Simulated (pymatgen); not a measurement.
# X-ray and neutron powder patterns of MnRhSi

MnRhSi, orthorhombic, space group Pnma (No. 62); a = 5.998 Å, b = 3.826 Å and c = 7.257 Å (computed by DFT). The two patterns below are simulations from the same structure, for X-rays of 1 Å and neutrons of 2.41 Å (without magnetic scattering). The axis Q = 4π sin θ/λ doesn’t depend on the wavelength, so lines of the same planes stand at the same place.

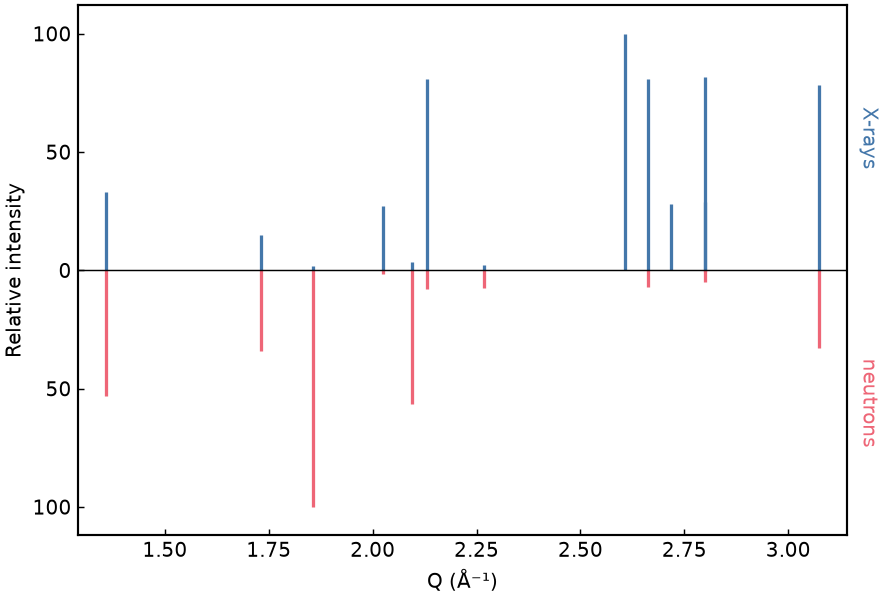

In the range that both cover, (112) (d = 2.411 Å) is the strongest line with X-rays and (011) (d = 3.384 Å) with neutrons. (011) goes from 2 % with X-rays to 100 % with neutrons. (211) goes from 82 % with X-rays to 1 % with neutrons. X-rays scatter from electrons, so Rh with 45 of them outweighs Si with 14, and the atoms' scattering falls off towards high Q. Neutrons scatter from nuclei, without such a fall-off, and with scattering lengths that have nothing to do with the number of electrons: 5.9 fm for Rh, −3.7 fm for Mn and 4.1 fm for Si. The negative sign of Mn means a phase opposite to that of the other nuclei. The X-ray pattern was computed with B factors of 0.5 to 0.6 Å², the neutron pattern with the atoms at rest. Both patterns are scaled to their strongest line in the range shown; lines under about 0.5 % are missing. Whether MnRhSi takes this structure at room conditions isn't tested here.

What the underlying runs cost (pymatgen, MnSiRh), all on 1 thread of Intel Xeon 6975P-C (Granite Rapids), shared host:

| run | wall time |
| --- | --- |
| X-ray powder pattern | 1.2 s |
| neutron powder pattern | 3 s |
